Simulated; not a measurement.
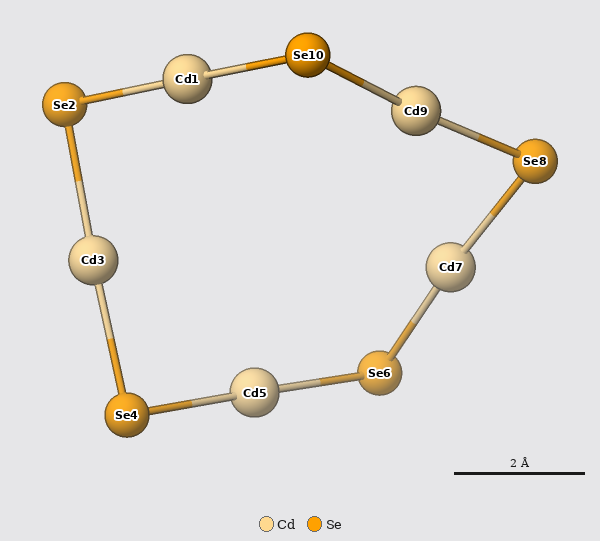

Figure 1. The input geometry (ball-and-stick view, seen at a tilt; atoms are numbered from 1 in the order of the input). Sticks mark near contacts. Bond lengths as drawn: Cd–Se 2.45 to 2.46 Å.

# Single-point calculation of Cd5Se5

- system: Cd5Se5 ((CdSe)5 ring)
- method: RKS PBE/def2-TZVPD

The geometry comes from this level: r2SCAN-D4/def2-SVP. Figures and captions count atoms from 1; the log counts them from 0 in places.

## What the program printed
```
Functional definition: PBE
  name "PBE"
  cite "Perdew, Burke & Ernzerhof, Phys. Rev. Lett. 77, 3865 (1996) doi:10.1103/PhysRevLett.77.3865"
  parent pbe
  parameter kappa = 0.804
  parameter beta = 0.06672455060314922
  exchange = pbe_x(kappa = kappa, mu = beta*pi^2/3)
  correlation = pbe_c(beta = beta)
3960 factors; their error is unknown
mean field evaluation 1: about -349522.1733 eV, gradient 7.2e1 eV
mean field evaluation 2: about -349452.8997 eV, gradient 1.7e2 eV
mean field evaluation 4: about -349535.0789 eV, gradient 1.1e1 eV
mean field evaluation 8: about -349535.4117 eV, gradient 1.1e0 eV
mean field evaluation 16: about -349535.3567 eV, gradient 1.3e-3 eV
mean field -349535.35669789 eV, -12845.1874350733 hartree, gradient 3.3e-5 eV, S^2 0.000000; 0 other end points of the search recorded, 0 dependent functions left out
the calculation of the forces begins
reference -349535.35679744 eV, -12845.1874387316 hartree; 135, 135 occupied and 350, 350 virtual orbitals, 3960 factors
Total energy: -349535.35679744 eV, -12845.1874387316 hartree
Atom 0 at    -1.051618    -2.624893     0.953660 Å, force    -0.061035    -0.015460     0.007564 eV/Å
Atom 1 at     1.023840    -3.679214     0.168149 Å, force     0.110737    -0.320248    -0.165360 eV/Å
Atom 2 at     2.282424    -1.695420     0.882463 Å, force    -0.016713    -0.059580    -0.029500 eV/Å
Atom 3 at     3.473382     0.332187     1.587727 Å, force     0.156324     0.173964     0.288093 eV/Å
Atom 4 at     2.529514     1.562580    -0.318350 Å, force     0.029153    -0.014529    -0.012711 eV/Å
Atom 5 at     1.662671     2.799561    -2.251849 Å, force     0.079224     0.132735    -0.292021 eV/Å
Atom 6 at    -0.696955     2.418298    -1.679330 Å, force     0.020365    -0.014470     0.142306 eV/Å
Atom 7 at    -3.118257     2.192948    -1.335543 Å, force    -0.188175     0.138600    -0.147348 eV/Å
Atom 8 at    -2.999699     0.276099     0.193829 Å, force     0.022103    -0.001542     0.041647 eV/Å
Atom 9 at    -3.105302    -1.582156     1.799243 Å, force    -0.151984    -0.019469     0.167331 eV/Å
Dipole moment:     0.045446    -0.043542     0.023802 e Å
```

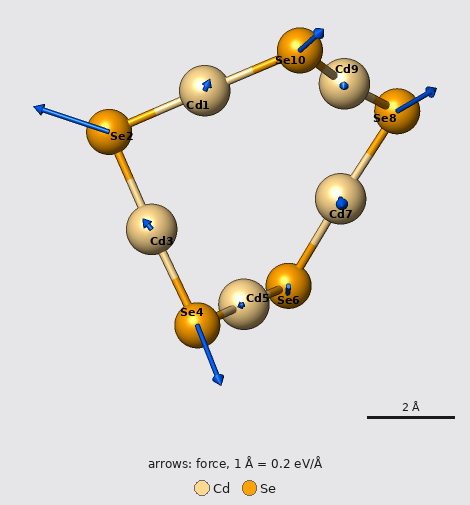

Figure 2. Forces on the atoms as blue arrows (ball-and-stick view, seen at a tilt; atoms are numbered from 1 in the order of the input). The largest act on Se2 (0.38 eV/Å); Se4 (0.37 eV/Å); Se6 (0.33 eV/Å); Se8 (0.28 eV/Å), among others. The geometry is not a stationary point of this energy.

This output came from the following input.

## Input
```yaml
crystal:
  periodic: [false, false, false]
  atoms:
    - {symbol: Cd, position_ang: [-1.051618, -2.624893, 0.953660]}
    - {symbol: Se, position_ang: [1.023840, -3.679214, 0.168149]}
    - {symbol: Cd, position_ang: [2.282424, -1.695420, 0.882463]}
    - {symbol: Se, position_ang: [3.473382, 0.332187, 1.587727]}
    - {symbol: Cd, position_ang: [2.529514, 1.562580, -0.318350]}
    - {symbol: Se, position_ang: [1.662671, 2.799561, -2.251849]}
    - {symbol: Cd, position_ang: [-0.696955, 2.418298, -1.679330]}
    - {symbol: Se, position_ang: [-3.118257, 2.192948, -1.335543]}
    - {symbol: Cd, position_ang: [-2.999699, 0.276099, 0.193829]}
    - {symbol: Se, position_ang: [-3.105302, -1.582156, 1.799243]}
basis:
  gaussian: {orbitals: def2-TZVPD, final_grid: {core_spheres: 5, valence_spheres: 4, degree: 11}, nuclear_model: gaussian}
hamiltonian: {xc: {name: PBE}}
output: {forces: true}
```

Run as:
```bash
dft run in.yaml --threads 4 --pin off --events-out ev --progress --plain --max-ram 6963MiB
```

## Summary

```tsv
quantity	value
outcome	converged
total energy	−349535.3568 eV
SCF solution under orbital rotations	stable
largest force (length of the vector)	0.377 eV/Å
dipole moment	0.32 D
hardware	4 threads of Intel Xeon, 31 GiB of memory available, shared host
wall time	8 s (CPU time 29 s)
peak memory	2 GiB
```
